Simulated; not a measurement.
**Single-point calculation, with input and output: NbC**

NbC (2 atoms in the cell), computed with DFT, PBE, plane waves, PAW, no spin polarisation.

The structure derives from an entry of the Crystallography Open Database. The geometry comes from this level: r2SCAN. Figures and captions count atoms from 1; the log counts them from 0 in places.

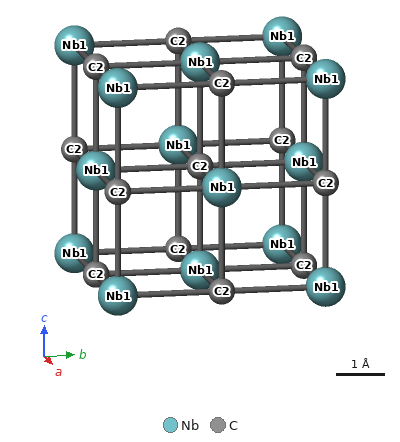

Fig. 1: The input geometry (ball-and-stick view of the cell 4 times as large as that of the calculation, set on its symmetry axes, seen slightly off an axis; atoms are numbered from 1 in the order of the input). Near neighbours in the crystal (not all of them lie inside the picture): Nb has 6 C at 2.24 Å; C has 6 Nb at 2.24 Å.

Input
```yaml
crystal:
  lattice:
    - [0.0, 2.2409399604, 2.2409399604]
    - [2.2409399604, 0.0, 2.2409399604]
    - [2.2409399604, 2.2409399604, 0.0]
  atoms:
    - { symbol: Nb, position: [0.0, 0.0, 0.0] }
    - { symbol: C, position: [0.5, 0.5, 0.5] }
kpoints:
  mp_grid: { grid: [10, 10, 10] }
  band_path:
    path:
      - [[0.0, 0.0, 0.0], [0.5, -1.04542698512e-34, 0.5], [0.625, 0.25, 0.625]]
      - [[0.375, 0.375, 0.75], [0.0, 0.0, 0.0], [0.5, 0.5, 0.5], [0.5, 0.25, 0.75], [0.5, -1.04542698512e-34, 0.5]]
    npoints: 10
hamiltonian:
  xc: pbe
scf:
  occupations: { method: fermi_dirac, width: 0.02 }
  n_extra_bands: 4
output:
  forces: true
  stress: true
  eigenvalues: true
  write_density: true
  write_potential: true
  elf: true
  volumetric_format: npy
```

Run on 1 thread of Arm Neoverse V1, 112 GiB of memory available, shared host.

Launched with:
```bash
dft run input.yaml --threads 1 --pin off --max-ram 2304MiB --backend cpu --events-out ev --progress --plain --runs-dir out
```

What the program printed
```
scf.n_extra_bands = 4 over 9 filled bands (N_el = 17.0): the run solves 13 bands
Engine: dft, aarch64-unknown-linux-gnu
Pseudopotentials: kind: paw
Pseudopotential: Nb, paw, valence charge 13, recommended cutoff 420 eV (normal), Nb.paw
Pseudopotential: C, paw, valence charge 4, recommended cutoff 420 eV (normal), C.paw
Functional definition: PBE
  parameter kappa = 0.804
  parameter beta = 0.06672455060314922
  exchange = pbe_x(kappa = kappa, mu = beta*pi^2/3)
  correlation = pbe_c(beta = beta)
Crystal: 2 atoms, lattice volume = 22.507 Å³
Basis set: ecut = 420 eV, 459 PW (Γ), exchange–correlation on 48×48×48 points (8 copies of the dense FFT grid, shifted against one another)
Bands: 13, of which v1, the nominal top of the filled ones, is band 9 counted from 1 (8 counted from 0)
Symmetry: 48 space group operations
Space group: Fm-3m (ITA 225), of the structure as read, at distance tolerance 2.8e-5 Å
k-points: 47 of 1000
Non-local potential: Nb, projectors of the file, l = 0: 3, l = 1: 2, l = 2: 2, l = 3: 1
Non-local potential: C, projectors of the file, l = 0: 2, l = 1: 2, l = 2: 1
PAW form: soft (Blöchl's): semilocal exchange-correlation on the pseudo side does not see the compensation charge
PAW one-centre angular grid: Nb, 590 points (default); XC on 64 Gauss nodes
PAW one-centre angular grid: C, 110 points (default); XC on 64 Gauss nodes
Initial density: superposition of atomic densities (neutral atoms: chi_scale 0, normalization atom), corrected by the library's trained network
Initial wavefunctions: pseudopotential atomic-orbital guess
Functional: x = pbe(κ = 0.804, μ = 0.2195149727645171), c = pbe(β = 0.06672455060314922)
SCF iter   1: F=—  HF=-4804.328229 eV  |F-HF|=—  |Δ(HF+E_count)|=         —  Δρ=4.78e-3  dr2=6.52e-3  ethr=1.77e-3  ⟨swp⟩=5.8  Hψ=3323  notcnv=0
preconditioner: auto → none  [insulator: Δε(μ)=0.313 eV  Ē_g=9.323 eV  σ=0.020 eV  W_gap=0.90  n_scr=8 (ndim 8)  ℏωp=23.5 eV  f_vac=0.000  D(μ)=0.54/eV (n_scr^D=0)  ε∞_Penn≈7.3]
SCF iter   2: F=—  HF=-4804.326905 eV  |F-HF|=—  |Δ(HF+E_count)|=   1.32e-3  Δρ=2.12e-3  dr2=1.25e-3  ethr=3.84e-5  ⟨swp⟩=2.1  Hψ=1144  notcnv=0  defer=18
SCF iter   3: F=—  HF=-4804.326679 eV  |F-HF|=—  |Δ(HF+E_count)|=   2.25e-4  Δρ=1.58e-4  dr2=3.74e-6  ethr=7.34e-6  ⟨swp⟩=2.1  Hψ=744  notcnv=0  defer=18
SCF iter   4: F=—  HF=-4804.326679 eV  |F-HF|=—  |Δ(HF+E_count)|=   2.85e-7  Δρ=3.62e-5  dr2=1.98e-7  ethr=2.20e-8  ⟨swp⟩=2.5  Hψ=938  notcnv=0  defer=18
iter 5 did not close the SCF: its close was put off for the readings that it lacked (scf_convergence_deferred on its scf_iter line)
SCF iter   5: F=-4804.326679 eV  HF=-4804.326679 eV  |F-HF|=5.84e-9  |Δ(HF+E_count)|=   4.89e-8  Δρ=1.06e-5  dr2=1.04e-8  ethr=1.16e-9  ⟨swp⟩=2.8  Hψ=989  notcnv=0  defer=18
SCF iter   6: F=-4804.326679 eV  HF=-4804.326679 eV  |F-HF|=3.84e-10  |Δ(HF+E_count)|=   9.28e-9  Δρ=1.87e-6  dr2=5.77e-10  ethr=6.11e-11  ⟨swp⟩=6.1  Hψ=3217  notcnv=0
SCF 1 converged in 6 iterations: F = -4804.326679 eV  dr2 = 5.77e-10
  greatest PAW one-centre occupation: 0.998 electrons in one spin orbital (limit 2), on the Nb atom at site 0 (counted from 0), in its partial waves of l = 0
NSCF: frozen V_eff on 62 k-points
SCF converged after 6 iterations
Free energy (F): -4804.326679 eV
Harris-Foulkes:  -4804.326679 eV  (|F-HF|=3.84e-10)
Internal energy: -4804.325906 eV  (E = F + TS)
E sigma→0 (E₀):  -4804.326292 eV
Entropy (-TS):   -0.000773 eV (-0.386 meV/atom)
Fermi energy:    18.486563 eV
--- Per-component energies (eV) ---
  E_band       = -35.728569
  E_kinetic    = 484.040889
  E_local      = -705.660295  (includes V_loc(G=0)·N_el)
  E_nonlocal   = 143.724558
  E_hartree    = 214.533867
  E_xc         = -225.044823
  E_vxc        = -274.490438  (∫ρ·V_xc dr)
  E_paw        = -3171.287522  (= ΣΔE_a)
  E_vpaw       = -112.411221  (= ΣTr[D̂ρ^β])
  E_aug_tail   = 0.000017  (compensation charges beyond the density's cutoff)
  E_ewald      = -1544.632598
  E_smearing   = -0.000773  (= −TS)
  E_closure    = -0.000000  (closes the sum)
  Σ components = -4804.326679   (vs F -4804.326679, Δ=0.00e0)
--- Forces (eV/Å), atoms counted from 1 ---
  atom   1  Nb    -0.00000000    -0.00000000    -0.00000000
  atom   2  C      0.00000000    -0.00000000     0.00000000
  max |Σ_I F_I| component: 5.65e-30 eV/Å
--- Stress (GPa, compression-positive) ---
        0.523075       0.000000       0.000000
       -0.000000       0.523075       0.000000
       -0.000000       0.000000       0.523075
  P = ⅓ Tr σ = 0.5231 GPa (5.231 kbar)
--- Band table (eV; the first three rows and the last of 47) ---
  k-point 0: bands = ["-37.1287", "-12.8553", "-12.8553", "-12.8553", "5.2328", "17.3259", "17.3259", "17.3259", "18.4053", "18.4053", "18.4053", "18.9683", "18.9683"]
  k-point 1: bands = ["-37.1190", "-12.9381", "-12.8630", "-12.8630", "5.4807", "16.3586", "16.7161", "16.7161", "17.8155", "17.8155", "18.8996", "20.6612", "20.6612"]
  k-point 2: bands = ["-37.0933", "-13.1496", "-12.8831", "-12.8831", "6.1691", "14.7873", "15.3921", "15.3921", "18.4036", "18.4036", "19.4567", "22.7998", "22.7998"]
  k-point 46: bands = ["-36.9910", "-13.4228", "-13.2880", "-13.1483", "7.2757", "14.2253", "14.2664", "14.3637", "19.3768", "20.8217", "21.8164", "23.3153", "24.2754"]
```

File v_z.tsv
```
# z_ang	v_es[eV]	v_tot[eV]
# format = dft-planar-average/11
# xc	pbe
# density_cutoff_ev	1680
# datasets	Nb=:simpson_from_first_knot:soft	C=:simpson_from_first_knot:soft
# lattice	0.000000000	2.240939960	2.240939960
# lattice	2.240939960	0.000000000	2.240939960
# lattice	2.240939960	2.240939960	0.000000000
# sites	2
# site	41	0.000000000	0.000000000	0.000000000
# site	6	2.240939960	2.240939960	2.240939960
0.000000	-1.637076e0	-1.566199e1
0.132049	-1.228029e0	-1.521749e1
0.264097	-5.131946e-2	-1.392695e1
0.396146	1.754724e0	-1.192000e1
0.528195	3.973078e0	-9.427571e0
0.660243	6.326521e0	-6.766519e0
0.792292	8.426952e0	-4.370845e0
0.924341	9.838877e0	-2.711818e0
1.056389	1.041493e1	-1.963008e0
1.188438	1.031056e1	-1.988477e0
1.320487	9.814310e0	-2.497716e0
1.452535	9.291774e0	-3.079602e0
1.584584	9.074696e0	-3.328989e0
1.716632	9.291774e0	-3.079602e0
1.848681	9.814310e0	-2.497716e0
1.980730	1.031056e1	-1.988477e0
2.112778	1.041493e1	-1.963008e0
2.244827	9.838877e0	-2.711818e0
2.376876	8.426952e0	-4.370845e0
2.508924	6.326521e0	-6.766519e0
2.640973	3.973078e0	-9.427571e0
2.773022	1.754724e0	-1.192000e1
2.905070	-5.131946e-2	-1.392695e1
3.037119	-1.228029e0	-1.521749e1
```

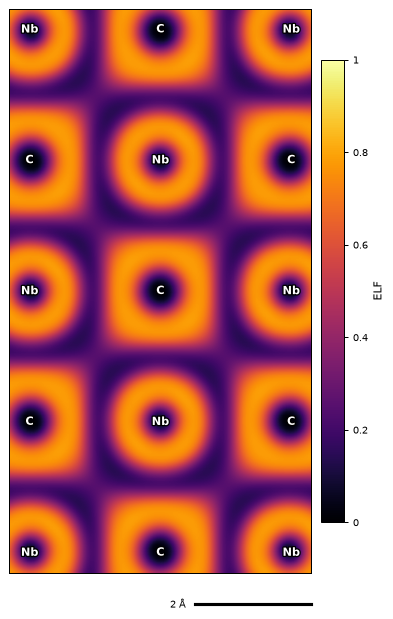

Fig. 2: Electron localisation function on the (010) plane of the conventional cell. Atoms in the plane: Nb and C. Nb–C (2.24 Å): the ELF is about 0.25 at the midpoint; a polar contact without a shared pair, in a metal. The strong features right at Nb lie inside the PAW spheres (semicore, d or f shells) and say nothing about bonding. The fields are those of the smooth PAW valence density.

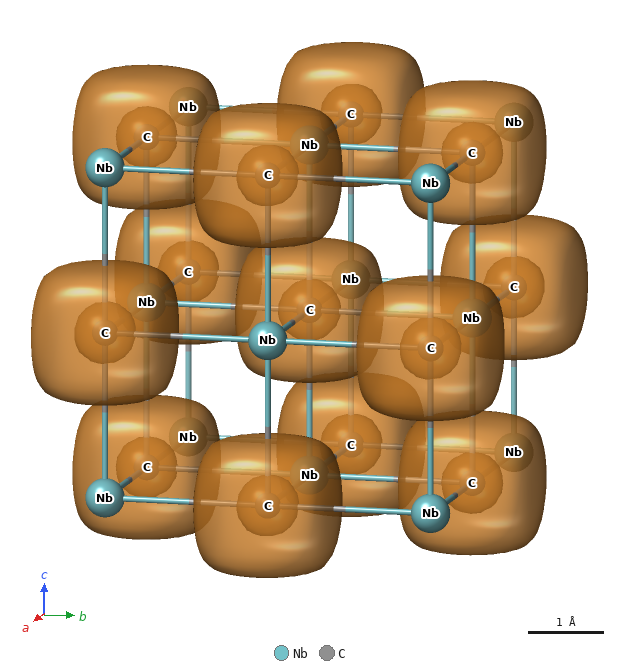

Fig. 3: Isosurface of the ELF at 0.55 (orange), seen slightly off an axis. Only the valence region is drawn (cores and ρ < 0.01 e/Å³ removed). Sticks mark near contacts. The outline is the cell set on symmetry axes. Profiles from the grid: Nb–C (2.24 Å): the ELF is about 0.25 at the midpoint; no shared pair; the contact is polar.

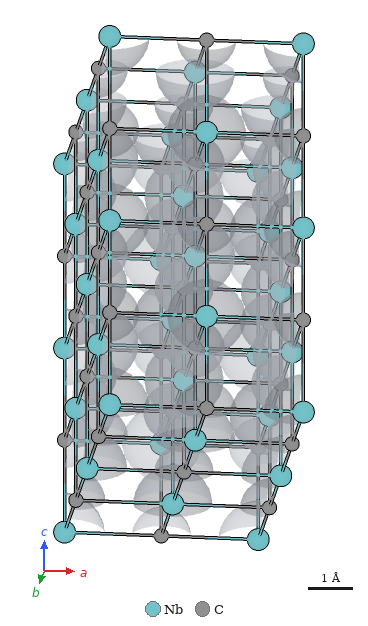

Fig. 4: Isosurface of the valence electron density at 1 e/Å³ (grey), seen at an oblique angle. Sticks mark near contacts. The outline is the cell set on symmetry axes. At this value the density breaks into separate islands; it holds about 55 % of the electrons treated as valence (semicore included). It is pinched off along the Nb–C (2.24 Å) contacts. On the grid the lowest density along these lines, outside the cores, is 0.54 e/Å³ (Nb–C, 2.24 Å).

Summary

| quantity | value |
| --- | --- |
| outcome | converged |
| space group (tolerance 0.01 Å) | Fm-3m (225) |
| electrons treated | 17 |
| free energy | −4804.3267 eV |
| Fermi energy | 18.487 eV |
| pressure | 0.52 GPa |
| largest force (length of the vector) | under 0.001 eV/Å |
| wall time | 1.9 s |
| peak memory | 0.28 GiB |
